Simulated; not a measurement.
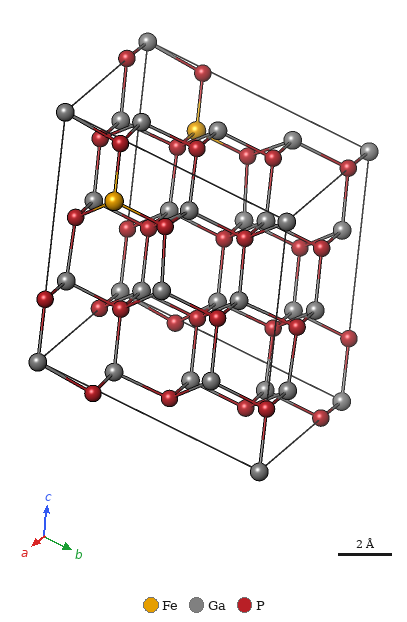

*The structure as given in the input (ball-and-stick view of the cell of the calculation, seen slightly off an axis).*

Near neighbours in the crystal (not all of them lie inside the picture): Fe has 4 P at 2.20 Å; Ga has 4 P at 2.37 to 2.44 Å; P has 1 Fe at 2.20 Å and 3 Ga at 2.44 Å; P has 4 Ga at 2.37 to 2.40 Å.

**Run report: Ga15FeP16 (charge +1), single-point calculation (part 1 of 2)**

The run: single-point calculation of Ga15FeP16 (defect cell, 32 atoms in the cell, total charge +1). Method and program: DFT, PBE, plane waves, PAW, Ueff = 6 eV on Fe d, spin-polarised.

The structure derives from a Materials Project entry. Figures and captions count atoms from 1; the log counts them from 0 in places.

### The input
```yaml
crystal:
  lattice:
    - [-5.5051169764, 5.5051169764, -5.5051169764]
    - [5.5051169764, -5.5051169764, -5.5051169764]
    - [-5.5051169764, -5.5051169764, 5.5051169764]
  atoms:
    - { symbol: Fe, position: [0.0, 0.25, 0.75], spin: 2.0 }
    - { symbol: Ga, position: [0.7492321391, 0.25, 0.9958329] }
    - { symbol: Ga, position: [0.5, 0.25, 0.25] }
    - { symbol: Ga, position: [0.2458329, -0.0007678609, 0.75] }
    - { symbol: Ga, position: [0.2458329, 0.25, 0.4992321391] }
    - { symbol: Ga, position: [1.0, 0.9992321391, 0.9958329] }
    - { symbol: Ga, position: [0.7541671, 0.0041671, 0.2533992391] }
    - { symbol: Ga, position: [0.5, 0.75, 0.75] }
    - { symbol: Ga, position: [0.5033992391, 0.0041671, 0.5041671] }
    - { symbol: Ga, position: [0.2507678609, 0.7466007609, 1.0007678609] }
    - { symbol: Ga, position: [0.0, 0.75, 0.25] }
    - { symbol: Ga, position: [0.7492321391, 0.4958329, 0.75] }
    - { symbol: Ga, position: [0.7541671, 0.7533992391, 0.5041671] }
    - { symbol: Ga, position: [0.4966007609, 0.5007678609, 1.0007678609] }
    - { symbol: Ga, position: [0.2507678609, 0.5007678609, 0.2466007609] }
    - { symbol: Ga, position: [0.0, 0.4958329, 0.4992321391] }
    - { symbol: P, position: [0.0, 0.4808443559, 0.75] }
    - { symbol: P, position: [0.7475270032, 0.4993617793, -0.0006382207] }
    - { symbol: P, position: [0.501834776, 0.5024729968, 0.251834776] }
    - { symbol: P, position: [0.2308443559, 0.25, 0.75] }
    - { symbol: P, position: [0.2493617793, 0.4993617793, 0.4975270032] }
    - { symbol: P, position: [0.0, 0.25, -0.0191556441] }
    - { symbol: P, position: [0.7506382207, 0.25, 0.248165224] }
    - { symbol: P, position: [0.498165224, 0.0006382207, 0.75] }
    - { symbol: P, position: [0.498165224, 0.25, 0.5006382207] }
    - { symbol: P, position: [0.2493617793, -0.0024729968, -0.0006382207] }
    - { symbol: P, position: [0.0, 0.0006382207, 0.248165224] }
    - { symbol: P, position: [0.7506382207, 0.748165224, 0.75] }
    - { symbol: P, position: [0.7691556441, 0.0191556441, 0.5191556441] }
    - { symbol: P, position: [0.501834776, 0.751834776, 0.0024729968] }
    - { symbol: P, position: [0.2524729968, 0.751834776, 0.251834776] }
    - { symbol: P, position: [0.0, 0.748165224, 0.5006382207] }
  host:
    lattice:
      - [0.0, 2.7525584882, 2.7525584882]
      - [2.7525584882, 0.0, 2.7525584882]
      - [2.7525584882, 2.7525584882, 0.0]
    atoms:
      - { symbol: Ga, position: [0.0, 0.0, 0.0] }
      - { symbol: P, position: [0.25, 0.25, 0.25] }
total_charge: 1
basis:
  ecutwfc: "800 eV"
  xc_grid: 2
kpoints:
  mp_grid: { grid: [2, 2, 2], shift: [0.5, 0.5, 0.5] }
hamiltonian:
  xc: pbe
  hubbard: { sites: [{ species: Fe, l: d, u_eff: 6.0 }], double_counting: fll }
scf:
  occupations: { method: fermi_dirac, width: 0.15 }
output:
  forces: true
  eigenvalues: true
magnetization:
  spin_polarized: true
```

Run as:
```bash
dft run input.yaml --threads 4 --pin off --max-ram 10240MiB --backend cpu --events-out ev --progress --plain --runs-dir out
```

### Output
```
Fe: projections on atomic orbitals take those of the free atom [Ne] 3s2 3p6 3d6 4s2, of charge +0.00 (hamiltonian.pseudopotentials.projection_atoms); the dataset's partial waves leave at most 1.1e-6 of an orbital's norm unspanned inside its sphere
Ga: projections on atomic orbitals take those of the free atom [Ar] 3d10 4s2 4p1, of charge +0.00 (hamiltonian.pseudopotentials.projection_atoms); the dataset's partial waves leave at most 1.1e-6 of an orbital's norm unspanned inside its sphere
P: projections on atomic orbitals take those of the free atom [Ne] 3s2 3p3, of charge +0.00 (hamiltonian.pseudopotentials.projection_atoms); the dataset's partial waves leave at most 1.0e-7 of an orbital's norm unspanned inside its sphere
band count auto-derived: 182 (N_el = 290.0; filled up to band 145; 178 by the electrons, moments and atoms)
Engine: dft, x86_64-unknown-linux-gnu
Pseudopotentials: kind: paw
Pseudopotential: Fe, paw, valence charge 16, recommended cutoff 420 eV (normal), Fe.paw
Pseudopotential: Ga, paw, valence charge 13, recommended cutoff 420 eV (normal), Ga.paw
Pseudopotential: P, paw, valence charge 5, recommended cutoff 420 eV (normal), P.paw
Functional definition: PBE
  parameter kappa = 0.804
  parameter beta = 0.06672455060314922
  exchange = pbe_x(kappa = kappa, mu = beta*pi^2/3)
  correlation = pbe_c(beta = beta)
Crystal: 32 atoms, lattice volume = 667.359 Å³
Basis set: ecut = 800 eV, 34221 PW (Γ), exchange–correlation on 180×180×180 points (8 copies of the dense FFT grid, shifted against one another)
Bands: 182, of which v1, the nominal top of the filled ones, is band 145 counted from 1 (144 counted from 0)
Symmetry: 24 space group operations
Space group: I-43m (ITA 217), of the structure as read, at distance tolerance 8.7e-5 Å
Magnetic group: BNS 217.78 (UNI 1580), of the structure as read, at distance tolerance 8.7e-5 Å
k-points: 2 of 8 (time reversal used)
Non-local potential: Fe, projectors of the file, l = 0: 3, l = 1: 2, l = 2: 3, l = 3: 1
Non-local potential: Ga, projectors of the file, l = 0: 2, l = 1: 2, l = 2: 3, l = 3: 1
Non-local potential: P, projectors of the file, l = 0: 2, l = 1: 2, l = 2: 2
PAW form: soft (Blöchl's): semilocal exchange-correlation on the pseudo side does not see the compensation charge
PAW one-centre angular grid: Fe, 590 points (default); XC on 64 Gauss nodes
PAW one-centre angular grid: Ga, 590 points (default); XC on 64 Gauss nodes
PAW one-centre angular grid: P, 110 points (default); XC on 64 Gauss nodes
Initial density: superposition of atomic densities (chi_scale 0.1, normalization cell)
Starting moments: Σ|m| = 2 μB on 1 of 32 sites
Initial wavefunctions: pseudopotential atomic-orbital guess
Functional: x = pbe(κ = 0.804, μ = 0.2195149727645171), c = pbe(β = 0.06672455060314922)
SCF iter   1: F=—  HF=-73335.300775 eV  |F-HF|=—  |Δ(HF+E_count)|=         —  Δρ=4.13e-2 (↑3.03e-2 ↓4.13e-2)  dr2=4.85e1  dr2_m=3.08e-1  M=1.684 μB ∫|m|=1.856 μB  β_m=0.30  ethr=3.10e-3  ⟨swp⟩=7.0  Hψ=3236  notcnv=0  defer=6
preconditioner: auto → Kerker (q_TF=auto, 2.374 Å⁻¹)  [metal: Δε(μ)=0.122 eV  Ē_g=13.347 eV  σ=0.150 eV  W_gap=0.20  n_scr=140 (ndim 8)  ℏωp=24.1 eV  f_vac=0.000  D(μ)=10.01/eV (n_scr^D=54)]
spin=Collinear: Kerker preconditioning applied to the charge; magnetization (m = ρ↑ − ρ↓) channel mixes plain (no charge-response kernel on spin).
SCF iter   2: F=—  HF=-73333.950055 eV  |F-HF|=—  |Δ(HF+E_count)|=    1.35e0  Δρ=5.25e-2 (↑2.13e-2 ↓5.25e-2)  dr2=2.86e1  dr2_m=2.53e0  M=3.867 μB ∫|m|=4.085 μB  β_m=1.00  ethr=3.10e-3  ⟨swp⟩=5.0  Hψ=1758  notcnv=0  defer=28
SCF iter   3: F=—  HF=-73331.472742 eV  |F-HF|=—  |Δ(HF+E_count)|=    2.48e0  Δρ=1.69e-2 (↑1.47e-2 ↓1.69e-2)  dr2=6.08e0  dr2_m=6.62e-2  M=3.861 μB ∫|m|=4.150 μB  β_m=1.00  ethr=3.10e-3  ⟨swp⟩=3.5  Hψ=1664  notcnv=0  defer=12
SCF iter   4: F=—  HF=-73333.642211 eV  |F-HF|=—  |Δ(HF+E_count)|=    2.17e0  Δρ=7.25e-2 (↑1.50e-2 ↓7.25e-2)  dr2=5.97e1  dr2_m=5.29e0  M=1.643 μB ∫|m|=1.869 μB  β_m=0.30  ethr=2.10e-3  ⟨swp⟩=3.2  Hψ=1732  notcnv=0  defer=18
SCF iter   5: F=—  HF=-73330.448630 eV  |F-HF|=—  |Δ(HF+E_count)|=    3.19e0  Δρ=4.68e-3 (↑4.41e-3 ↓4.68e-3)  dr2=3.15e-1  dr2_m=6.71e-2  M=3.075 μB ∫|m|=3.542 μB  β_m=1.00  ethr=2.10e-3  ⟨swp⟩=3.8  Hψ=1653  notcnv=0  defer=26
SCF iter   6: F=—  HF=-73330.730997 eV  |F-HF|=—  |Δ(HF+E_count)|=   2.82e-1  Δρ=1.15e-2 (↑6.51e-3 ↓1.15e-2)  dr2=2.64e0  dr2_m=4.33e-2  M=2.732 μB ∫|m|=3.284 μB  β_m=0.30  ethr=1.09e-4  ⟨swp⟩=2.8  Hψ=1690  notcnv=0  defer=22
SCF iter   7: F=—  HF=-73330.771185 eV  |F-HF|=—  |Δ(HF+E_count)|=   4.02e-2  Δρ=1.14e-2 (↑4.43e-3 ↓1.14e-2)  dr2=6.19e-1  dr2_m=3.68e-1  M=3.510 μB ∫|m|=4.002 μB  β_m=1.00  ethr=1.09e-4  ⟨swp⟩=2.0  Hψ=1405  notcnv=0  defer=22
SCF iter   8: F=—  HF=-73331.068729 eV  |F-HF|=—  |Δ(HF+E_count)|=   2.98e-1  Δρ=1.51e-2 (↑2.99e-3 ↓1.51e-2)  dr2=3.24e0  dr2_m=2.37e-1  M=4.015 μB ∫|m|=4.472 μB  β_m=1.00  ethr=1.09e-4  ⟨swp⟩=1.5  Hψ=1148  notcnv=0  defer=22
SCF iter   9: F=—  HF=-73331.160857 eV  |F-HF|=—  |Δ(HF+E_count)|=   9.21e-2  Δρ=7.66e-3 (↑5.10e-3 ↓7.66e-3)  dr2=1.64e0  dr2_m=1.10e-2  M=4.109 μB ∫|m|=4.536 μB  β_m=1.00  ethr=1.09e-4  ⟨swp⟩=2.0  Hψ=1123  notcnv=0  defer=22
SCF iter  10: F=—  HF=-73331.413711 eV  |F-HF|=—  |Δ(HF+E_count)|=   2.53e-1  Δρ=7.33e-3 (↑4.91e-3 ↓7.33e-3)  dr2=1.58e0  dr2_m=9.32e-3  M=4.148 μB ∫|m|=4.575 μB  β_m=1.00  ethr=1.09e-4  ⟨swp⟩=1.8  Hψ=798  notcnv=0  defer=22
SCF iter  11: F=—  HF=-73331.527488 eV  |F-HF|=—  |Δ(HF+E_count)|=   1.14e-1  Δρ=5.48e-3 (↑4.47e-3 ↓5.48e-3)  dr2=1.07e0  dr2_m=1.97e-3  M=4.176 μB ∫|m|=4.575 μB  β_m=1.00  ethr=1.09e-4  ⟨swp⟩=2.0  Hψ=1296  notcnv=0  defer=22
SCF iter  12: F=—  HF=-73331.578637 eV  |F-HF|=—  |Δ(HF+E_count)|=   5.11e-2  Δρ=7.62e-3 (↑8.74e-4 ↓7.62e-3)  dr2=5.22e-1  dr2_m=1.04e-1  M=4.220 μB ∫|m|=4.401 μB  β_m=0.30  ethr=1.09e-4  ⟨swp⟩=2.0  Hψ=1459  notcnv=0  defer=22
SCF iter  13: F=—  HF=-73331.645971 eV  |F-HF|=—  |Δ(HF+E_count)|=   6.73e-2  Δρ=5.05e-3 (↑3.67e-4 ↓5.05e-3)  dr2=2.42e-1  dr2_m=3.94e-2  M=4.220 μB ∫|m|=4.399 μB  β_m=1.00  ethr=1.09e-4  ⟨swp⟩=1.2  Hψ=842  notcnv=0  defer=22
SCF iter  14: F=—  HF=-73331.704480 eV  |F-HF|=—  |Δ(HF+E_count)|=   5.85e-2  Δρ=2.39e-3 (↑2.39e-3 ↓2.09e-3)  dr2=1.73e-1  dr2_m=6.34e-4  M=4.226 μB ∫|m|=4.383 μB  β_m=1.00  ethr=8.35e-5  ⟨swp⟩=2.0  Hψ=1260  notcnv=0  defer=22
SCF iter  15: F=—  HF=-73331.728416 eV  |F-HF|=—  |Δ(HF+E_count)|=   2.39e-2  Δρ=1.99e-3 (↑1.99e-3 ↓1.34e-3)  dr2=1.04e-1  dr2_m=9.10e-4  M=4.225 μB ∫|m|=4.377 μB  β_m=1.00  ethr=5.96e-5  ⟨swp⟩=1.5  Hψ=778  notcnv=0  defer=22
SCF iter  16: F=—  HF=-73331.737560 eV  |F-HF|=—  |Δ(HF+E_count)|=   9.14e-3  Δρ=1.19e-3 (↑1.19e-3 ↓7.87e-4)  dr2=2.89e-3  dr2_m=4.82e-3  M=4.218 μB ∫|m|=4.386 μB  β_m=1.00  ethr=3.60e-5  ⟨swp⟩=2.0  Hψ=906  notcnv=0  defer=22
SCF iter  17: F=—  HF=-73331.751202 eV  |F-HF|=—  |Δ(HF+E_count)|=   1.36e-2  Δρ=1.19e-3 (↑4.41e-4 ↓1.19e-3)  dr2=2.30e-2  dr2_m=1.01e-3  M=4.218 μB ∫|m|=4.398 μB  β_m=0.30  ethr=9.95e-7  ⟨swp⟩=3.0  Hψ=1732  notcnv=0  defer=22
Mixer restart at iter 17: flushing history
spin-set hold released at iteration 17 (site moments' squared step at or under half its running peak, from the soft ceiling on): the magnetisation degrees of freedom join the quasi-Newton model from the next iteration; the mixer history was flushed
SCF iter  18: F=—  HF=-73331.756302 eV  |F-HF|=—  |Δ(HF+E_count)|=   5.10e-3  Δρ=3.20e-4 (↑2.11e-4 ↓3.20e-4)  dr2=8.58e-4  dr2_m=3.85e-5  M=4.220 μB ∫|m|=4.387 μB  β_m=0.38  ethr=9.95e-7  ⟨swp⟩=2.2  Hψ=1327  notcnv=0  defer=22
preconditioner: auto → Resta (q_TF=auto, 2.374 Å⁻¹)  ε∞=4.1  [insulator: Δε(μ)=0.845 eV  Ē_g=13.622 eV  σ=0.150 eV  W_gap=0.53  n_scr=140 (ndim 8)  ℏωp=24.1 eV  f_vac=0.012  D(μ)=4.80/eV (n_scr^D=12)  ε∞_Penn≈4.1]
spin=Collinear: Resta preconditioning applied to the charge; magnetization (m = ρ↑ − ρ↓) channel mixes plain (no charge-response kernel on spin).
SCF iter  19: F=—  HF=-73331.761155 eV  |F-HF|=—  |Δ(HF+E_count)|=   4.85e-3  Δρ=2.41e-4 (↑1.74e-4 ↓2.41e-4)  dr2=4.76e-4  dr2_m=1.13e-4  M=4.219 μB ∫|m|=4.384 μB  β_m=0.43  ethr=2.96e-7  ⟨swp⟩=2.0  Hψ=1296  notcnv=0  defer=22
SCF iter  20: F=—  HF=-73331.766225 eV  |F-HF|=—  |Δ(HF+E_count)|=   5.07e-3  Δρ=7.08e-4 (↑5.41e-5 ↓7.08e-4)  dr2=3.52e-3  dr2_m=7.67e-4  M=4.218 μB ∫|m|=4.373 μB  β_m=0.53  ethr=1.64e-7  ⟨swp⟩=2.0  Hψ=1294  notcnv=0  defer=22
SCF iter  21: F=—  HF=-73331.767859 eV  |F-HF|=—  |Δ(HF+E_count)|=   1.63e-3  Δρ=1.64e-4 (↑1.64e-4 ↓1.26e-4)  dr2=8.32e-4  dr2_m=7.22e-6  M=4.211 μB ∫|m|=4.366 μB  β_m=0.67  ethr=1.64e-7  ⟨swp⟩=3.0  Hψ=1421  notcnv=0  defer=22
SCF iter  22: F=—  HF=-73331.768066 eV  |F-HF|=—  |Δ(HF+E_count)|=   2.07e-4  Δρ=1.66e-4 (↑8.07e-5 ↓1.66e-4)  dr2=3.89e-4  dr2_m=1.37e-5  M=4.211 μB ∫|m|=4.362 μB  β_m=0.84  ethr=1.64e-7  ⟨swp⟩=2.0  Hψ=1361  notcnv=0  defer=22
SCF iter  23: F=—  HF=-73331.768048 eV  |F-HF|=—  |Δ(HF+E_count)|=   1.78e-5  Δρ=2.62e-5 (↑2.30e-5 ↓2.62e-5)  dr2=1.44e-5  dr2_m=7.16e-8  M=4.212 μB ∫|m|=4.362 μB  β_m=0.79  ethr=1.34e-7  ⟨swp⟩=2.0  Hψ=1039  notcnv=0  defer=22
SCF iter  24: F=—  HF=-73331.768046 eV  |F-HF|=—  |Δ(HF+E_count)|=   2.15e-6  Δρ=1.36e-5 (↑4.20e-6 ↓1.36e-5)  dr2=1.65e-6  dr2_m=2.56e-7  M=4.212 μB ∫|m|=4.362 μB  β_m=0.66  ethr=4.97e-9  ⟨swp⟩=2.8  Hψ=1307  notcnv=0  defer=22
SCF iter  25: F=—  HF=-73331.768046 eV  |F-HF|=—  |Δ(HF+E_count)|=   3.58e-7  Δρ=7.20e-6 (↑1.89e-6 ↓7.20e-6)  dr2=5.77e-7  dr2_m=5.22e-8  M=4.212 μB ∫|m|=4.362 μB  β_m=0.83  ethr=5.70e-10  ⟨swp⟩=2.0  Hψ=1228  notcnv=0  defer=22
SCF iter  26: F=-73331.768046 eV  HF=-73331.768046 eV  |F-HF|=2.85e-9  |Δ(HF+E_count)|=   1.52e-8  Δρ=3.90e-7 (↑3.47e-7 ↓3.90e-7)  dr2=4.09e-9  dr2_m=8.45e-11  M=4.212 μB ∫|m|=4.362 μB  ethr=3.45e-11  ⟨swp⟩=13.5  Hψ=4033  notcnv=0
SCF 1 converged in 26 iterations: F = -73331.768046 eV  dr2 = 4.09e-9
  greatest PAW one-centre occupation: 1.003 electrons in one spin orbital (limit 2), on the Fe atom at site 0 (counted from 0), in its partial waves of l = 1
```

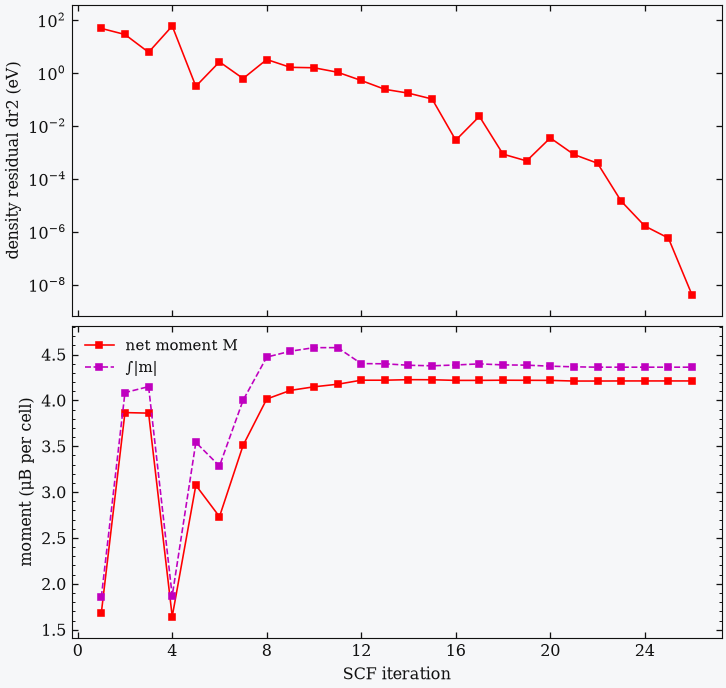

*Convergence of the self-consistent field: density residual dr2 and magnetic moment against the SCF iteration.*

The residual falls unevenly and jumps up by a factor of two or more 5 times on the way down. The net moment goes from 1.7 to 4.2 μB per cell.

```
SCF converged after 26 iterations
Magnetization: 4.2118 μB (147.1059 up, 142.8941 down)
Absolute magnetization: 4.3631 μB (∫|ρ↑−ρ↓|, with the PAW one-centre terms)
Spin contamination: 0.4203 ħ² per cell (⟨S²⟩ above its minimum at these occupations)
Per-site moments (μB) at R_I (Å): [(3.17782495653716, 0.9079676857974261), (0.009436296319777724, 0.9785604131412344), (0.003931683688245545, 0.9882507933530287), (0.009436296319777524, 0.9785604131412339), (0.009436296319777493, 0.9785604131412342), (0.009436296319777776, 0.978560413141234), (0.009436296319777633, 0.9785604131412342), (0.003931683688245496, 0.9882507933530285), (0.009436296319777741, 0.978560413141234), (0.009436296319777583, 0.9785604131412344), (0.003931683688245406, 0.9882507933530287), (0.009436296319777798, 0.978560413141234), (0.009436296319777337, 0.978560413141234), (0.009436296319777564, 0.978560413141234), (0.009436296319777628, 0.9785604131412337), (0.00943629631977778, 0.9785604131412342), (0.017682415133142254, 0.9079676857974261), (0.004306141946150037, 0.9785604131412344), (0.0043061419461501846, 0.9785604131412344), (0.01768241513314335, 0.9079676857974261), (0.004306141946150133, 0.9785604131412342), (0.017682415133143087, 0.9079676857974261), (0.004306141946149937, 0.9785604131412342), (0.004306141946149763, 0.978560413141234), (0.004306141946149884, 0.978560413141234), (0.004306141946149924, 0.978560413141234), (0.004306141946149783, 0.9785604131412342), (0.0043061419461498645, 0.978560413141234), (0.017682415133143062, 0.9079676857974261), (0.004306141946150004, 0.978560413141234), (0.004306141946149803, 0.9785604131412337), (0.004306141946149861, 0.9785604131412339)]
Free energy (F): -73331.768046 eV
Harris-Foulkes:  -73331.768046 eV  (|F-HF|=2.85e-9)
Internal energy: -73331.397401 eV  (E = F + TS)
E sigma→0 (E₀):  -73331.582724 eV
Entropy (-TS):   -0.370645 eV (-11.583 meV/atom)
Fermi energy:    6.537187 eV
--- Per-component energies (eV) ---
  E_band       = -1382.076744
  E_kinetic    = 3178.509887
  E_local      = -36799.069961  (includes V_loc(G=0)·N_el)
  E_nonlocal   = 7142.724218
  E_hartree    = 16843.994345
  E_xc         = -2119.502768
  E_vxc        = -1969.522122  (∫ρ·V_xc dr)
  E_hubbard    = 2.854739  (on-site DFT+U / exact-exchange correction)
  E_vhub       = -13.404813  (the Hubbard potential's part of the band-sum identity)
  E_paw        = -40320.494768  (= ΣΔE_a)
  E_vpaw       = -6609.296006  (= ΣTr[D̂ρ^β])
  E_aug_tail   = -0.000121  (compensation charges beyond the density's cutoff)
  E_ewald      = -21260.412972
  E_smearing   = -0.370645  (= −TS)
  E_closure    = 0.000000  (closes the sum)
  E_deformation_potential = 13.105195  (in the stress; not in F)
  Σ components = -73331.768046   (vs F -73331.768046, Δ=0.00e0)
```

Cost: the run behind this (32 atoms in its input) took 3.5 min of wall time on 4 threads of Intel Xeon Platinum 8259CL (Skylake/Cascade Lake), with a peak memory of 5.8 GiB. The machine was shared, so the time is rough. The program was a development build.
